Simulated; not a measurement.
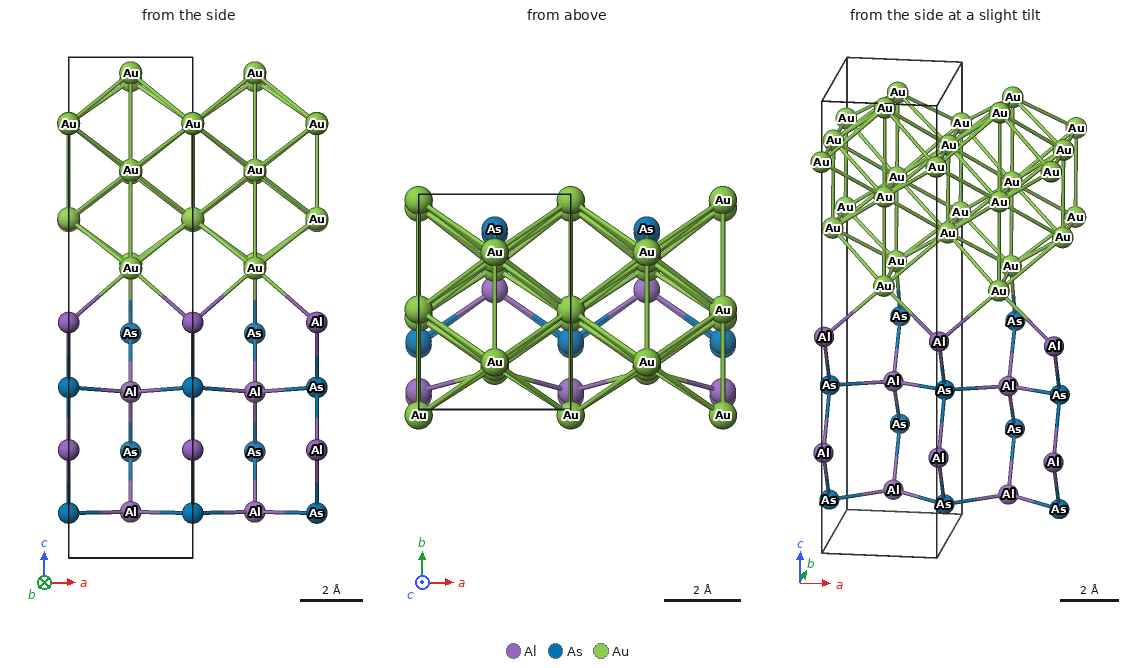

A ball-and-stick picture of a periodic stack of two materials, seen from the side, from above and from the side at a slight tilt; the box is the simulation cell in a reduced setting, and 2×1 cells are drawn in the plane (a layer on the cell's face shows at both ends).

### Identify both sides of the interface and their planes.

AlAs (1 1 0) (F-43m, 8 atoms) and Au (1 1 0) (Fm-3m, 10 atoms).

### Give the in-plane cell and the period of the stack.

The in-plane vectors are 4.05 and 5.73 Å long, those of AlAs, to which Au is strained; the stack repeats after 16.3 Å.

The atoms and the stacking vector were relaxed with DFT PBE, scalar-relativistic, plane waves, PAW, the in-plane cell held. The two parents, named as they started, are listed structures, not always the stable forms, and thin layers can change their stacking on relaxation.

Run time: the PBE cell relaxation behind this (18 atoms in its input) took 14 min of wall time on 4 threads of Intel Xeon 6975P-C (Granite Rapids), with a peak memory of 3 GiB. The host was shared, and the program was a development build.
